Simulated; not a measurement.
## Run report: InSe, single-point calculation

System: InSe (4 atoms in the cell).
Method: DFT, PBEsol, plane waves, PAW, no spin polarisation.

The structure derives from an entry of the Crystallography Open Database. The geometry comes from this level: r2scan-rvv10. It belongs to a series of runs on one base structure; here: scf.mixing.ndim = 30.

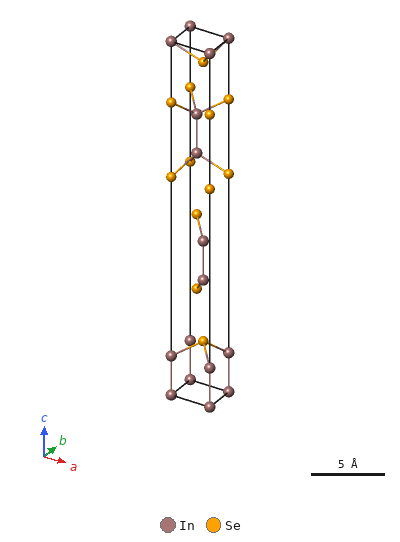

The input geometry (ball-and-stick view of the cell 3 times as large as that of the calculation, set on its symmetry axes, seen slightly off an axis). An atom can appear more than once, as a periodic image. Near neighbours in the periodic cell (some may lie outside the picture): In has 1 In at 2.79 Å and 3 Se at 2.64 Å; Se has 3 In at 2.64 Å.

**The input**
```yaml
crystal:
  lattice:
    - [2.0105578949, 1.1607961418, 8.4106659994]
    - [-2.0105578949, 1.1607961418, 8.4106659994]
    - [0.0, -2.3215922836, 8.4106659994]
  atoms:
    - { symbol: In, position: [0.0004771579, 0.0004771579, 0.0004771579] }
    - { symbol: In, position: [0.1108703957, 0.1108703957, 0.1108703957] }
    - { symbol: Se, position: [0.6169580853, 0.6169580853, 0.6169580853] }
    - { symbol: Se, position: [0.8276943611, 0.8276943611, 0.8276943611] }
kpoints:
  mp_grid: { grid: [6, 6, 6] }
hamiltonian:
  xc: pbesol
scf:
  occupations: { method: fixed }
  n_extra_bands: 5
  mixing: { ndim: 30 }
  max_iter: 56
output:
  forces: true
  stress: true
  eigenvalues: true
```

Machine: 4 threads of Arm Neoverse V2, 112 GiB of memory available, shared host.

Run as:
```bash
dft run input.yaml --threads 4 --pin off --max-ram 3686MiB --backend cpu --events-out ev --progress --plain --runs-dir out
```

**The program's output**
```
basis.fft_grid_basis auto: the FFT boxes are laid along the combinations [[1, 0, -1], [0, 1, -1], [0, 0, 1]] of the cell's own vectors, 4.021, 4.021 and 8.725 Å long. The dense box has 27×27×60 points. Along the cell's own vectors, as sized, it would have 60×60×60, 4.94 times as many. Of the 6 symmetry operations that the crystal satisfies within crystal.symmetry.tolerance (time reversal apart; of a slab, those that keep its plane) the dense box along the cell's own vectors carries 6, and the one as laid loses 4 of those. basis.fft_grid_basis: typed keeps the cell's own vectors: state it where this run's energies or levels are differenced outside the engine with another run's, or held beside a run that keeps those vectors.
scf.n_extra_bands = 5 over 29 filled bands (N_el = 58.0): the run solves 34 bands
Engine: dft, aarch64-unknown-linux-gnu
Pseudopotentials: kind: paw
Pseudopotential: In, paw, valence charge 13, recommended cutoff 420 eV (normal), In.paw
Pseudopotential: Se, paw, valence charge 16, recommended cutoff 420 eV (normal), Se.paw
Functional definition: PBEsol
  exchange = pbesol_x
  correlation = pbesol_c
Crystal: 4 atoms, lattice volume = 117.775 Å³
Basis set: ecut = 420 eV, 2309 PW (Γ), FFT grids on a1−a3, a2−a3, a3, exchange–correlation on 54×54×120 points (8 copies of the dense FFT grid, shifted against one another)
Bands: 34, of which v1, the nominal top of the filled ones, is band 29 counted from 1 (28 counted from 0)
Symmetry: 6 space group operations
Space group: R3m (ITA 160), of the structure as read, at distance tolerance 4.9e-5 Å
k-points: 32 of 216 (time reversal used)
Non-local potential: In, projectors of the file, l = 0: 2, l = 1: 2, l = 2: 2, l = 3: 2
Non-local potential: Se, projectors of the file, l = 0: 2, l = 1: 2, l = 2: 3, l = 3: 1
PAW form: soft (Blöchl's): semilocal exchange-correlation on the pseudo side does not see the compensation charge
PAW frozen core: In, regenerated for the run's functional, and the local potential with it (the file was generated under x = pbe(κ = 0.804, μ = 0.2195149727645171), c = pbe(β = 0.06672455060314922))
PAW frozen core: Se, regenerated for the run's functional, and the local potential with it (the file was generated under x = pbe(κ = 0.804, μ = 0.2195149727645171), c = pbe(β = 0.06672455060314922))
PAW one-centre angular grid: In, 590 points (default); XC on 64 Gauss nodes
PAW one-centre angular grid: Se, 590 points (default); XC on 64 Gauss nodes
Initial density: superposition of atomic densities (neutral atoms: chi_scale 0, normalization atom), corrected by the library's trained network
Initial wavefunctions: pseudopotential atomic-orbital guess
Functional: x = pbesol(κ = 0.804, μ = 0.12345679012345678), c = pbesol(β = 0.046)
SCF iter   1: F=—  HF=-21901.164554 eV  |F-HF|=—  |Δ(HF+E_count)|=         —  Δρ=4.16e-3  dr2=4.32e-2  ethr=1.77e-3  ⟨swp⟩=4.9  Hψ=3939  notcnv=0  defer=96
preconditioner: auto → none  [insulator: Δε(μ)=0.286 eV  Ē_g=13.410 eV  n_scr=30 (ndim 30)  ℏωp=21.1 eV  f_vac=0.090  ε∞_Penn≈3.5]
SCF iter   2: F=—  HF=-21901.164777 eV  |F-HF|=—  |Δ(HF+E_count)|=   2.24e-4  Δρ=2.75e-3  dr2=6.05e-2  ethr=7.46e-5  ⟨swp⟩=3.9  Hψ=2064  notcnv=0  defer=96
SCF iter   3: F=—  HF=-21901.154199 eV  |F-HF|=—  |Δ(HF+E_count)|=   1.06e-2  Δρ=9.54e-4  dr2=4.27e-3  ethr=7.46e-5  ⟨swp⟩=3.2  Hψ=1529  notcnv=0  defer=96
SCF iter   4: F=—  HF=-21901.153598 eV  |F-HF|=—  |Δ(HF+E_count)|=   6.00e-4  Δρ=3.32e-4  dr2=1.37e-4  ethr=7.36e-6  ⟨swp⟩=2.0  Hψ=1287  notcnv=0  defer=96
SCF iter   5: F=—  HF=-21901.153638 eV  |F-HF|=—  |Δ(HF+E_count)|=   3.93e-5  Δρ=7.69e-5  dr2=1.01e-5  ethr=2.36e-7  ⟨swp⟩=2.0  Hψ=1255  notcnv=0  defer=73
SCF iter   6: F=—  HF=-21901.153634 eV  |F-HF|=—  |Δ(HF+E_count)|=   4.20e-6  Δρ=2.06e-5  dr2=1.31e-6  ethr=1.74e-8  ⟨swp⟩=2.4  Hψ=1615  notcnv=0  defer=34
SCF iter   7: F=-21901.153633 eV  HF=-21901.153633 eV  |F-HF|=2.96e-8  |Δ(HF+E_count)|=   1.32e-7  Δρ=7.25e-6  dr2=4.42e-8  ethr=1.72e-10  ⟨swp⟩=9.2  Hψ=5622  notcnv=0
SCF 1 converged in 7 iterations: F = -21901.153633 eV  dr2 = 4.42e-8
  greatest PAW one-centre occupation: 1.000 electrons in one spin orbital (limit 2), on the Se atom at site 3 (counted from 0), in its partial waves of l = 2
SCF converged after 7 iterations
Free energy (F): -21901.153633 eV
Harris-Foulkes:  -21901.153633 eV  (|F-HF|=2.96e-8)
Internal energy: -21901.153633 eV  (E = F + TS)
E sigma→0 (E₀):  -21901.153633 eV
Fermi energy:    7.073478 eV
--- Per-component energies (eV) ---
  E_band       = -925.616470
  E_kinetic    = 723.005012
  E_local      = -7939.567409  (includes V_loc(G=0)·N_el)
  E_nonlocal   = -448.445577
  E_hartree    = 3652.405918
  E_xc         = -632.835072
  E_vxc        = -394.907899  (∫ρ·V_xc dr)
  E_paw        = -11904.098029  (= ΣΔE_a)
  E_vpaw       = -170.510423  (= ΣTr[D̂ρ^β])
  E_aug_tail   = -0.001159  (compensation charges beyond the density's cutoff)
  E_ewald      = -5354.106024
  E_core_change = 2.488706  (= ΣΔE_core)
  E_smearing   = -0.000000  (= −TS)
  E_closure    = 0.000000  (closes the sum)
  Σ components = -21901.153633   (vs F -21901.153633, Δ=0.00e0)
--- Forces (eV/Å), atoms counted from 1 ---
  atom   1  In     0.00000000     0.00000000     0.06046523
  atom   2  In     0.00000000    -0.00000000    -0.06345647
  atom   3  Se    -0.00000000    -0.00000000    -0.02248588
  atom   4  Se    -0.00000000     0.00000000     0.02545074
  max |Σ_I F_I| component: 2.64e-5 eV/Å
--- Stress (GPa, compression-positive) ---
       -0.110058       0.000000       0.000000
        0.000000      -0.110058      -0.000000
        0.000000      -0.000000      -0.084925
  P = ⅓ Tr σ = -0.1017 GPa (-1.017 kbar)
--- Band table (eV; the first three rows and the last of 32) ---
  k-point 0: bands = ["-40.4565", "-40.4565", "-40.4552", "-40.4552", "-40.4269", "-40.4269", "-40.4267", "-40.4267", "-40.4162", "-40.4159", "-7.6971", "-7.5019", "-7.5019", "-7.4151", "-7.4151", "-7.4035", "-7.4035", "-7.2238", "-7.2238", "-7.2172", "-6.4703", "-6.0628", "0.7205", "3.6431", "5.5391", "5.7442", "5.7442", "5.8287", "5.8287", "8.6467", "9.0254", "11.3301", "11.3301", "12.2892"]
  k-point 1: bands = ["-40.4565", "-40.4564", "-40.4552", "-40.4551", "-40.4269", "-40.4269", "-40.4268", "-40.4267", "-40.4162", "-40.4158", "-7.7046", "-7.5907", "-7.5218", "-7.4985", "-7.4110", "-7.3963", "-7.3893", "-7.2652", "-7.2260", "-7.1389", "-6.1763", "-5.8187", "0.9001", "3.1345", "4.3176", "5.2260", "5.4247", "5.5501", "6.0174", "9.1199", "9.6772", "10.6616", "11.5574", "11.5700"]
  k-point 2: bands = ["-40.4564", "-40.4563", "-40.4552", "-40.4550", "-40.4269", "-40.4269", "-40.4268", "-40.4267", "-40.4161", "-40.4158", "-7.7865", "-7.6676", "-7.6341", "-7.4977", "-7.4255", "-7.3592", "-7.3543", "-7.2834", "-7.2296", "-7.0803", "-5.5736", "-5.3150", "0.9460", "2.0104", "3.2369", "4.9277", "4.9647", "5.0397", "5.8535", "8.5008", "9.0460", "10.7837", "11.2126", "11.7610"]
  k-point 31: bands = ["-40.4565", "-40.4565", "-40.4552", "-40.4552", "-40.4269", "-40.4269", "-40.4267", "-40.4267", "-40.4162", "-40.4159", "-7.6970", "-7.5021", "-7.5021", "-7.4150", "-7.4150", "-7.4035", "-7.4035", "-7.2270", "-7.2237", "-7.2237", "-6.3158", "-6.2243", "1.0528", "2.7716", "5.6699", "5.6699", "5.9100", "5.9100", "7.0735", "7.3726", "9.0756", "11.2482", "11.2482", "12.5964"]
```

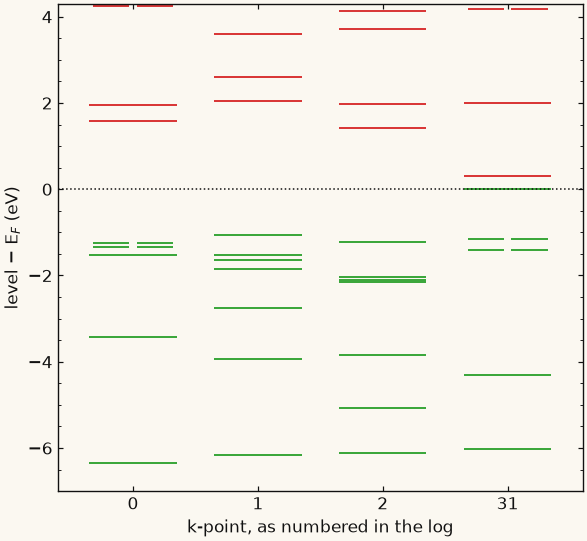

Kohn–Sham levels near the Fermi level (dotted) at the few k-points that the log prints; levels within 0.02 eV of each other stand side by side. Among these points the highest filled and lowest empty levels are 0.30 eV apart, which is the gap on the mesh.

**Summary**

| quantity | value |
| --- | --- |
| outcome | converged |
| space group (tolerance 0.01 Å) | R3m (160) |
| electrons treated | 58 |
| free energy | −21901.1536 eV |
| Fermi energy | 7.073 eV |
| gap on the k-point mesh | 0.30 eV |
| pressure | −0.10 GPa |
| largest force (length of the vector) | 0.063 eV/Å |
| wall time | 2.9 s (CPU time 11 s) |
| peak memory | 0.43 GiB |

**Notes**

Settings chosen away from the usual ones: scf.mixing.ndim = 30.
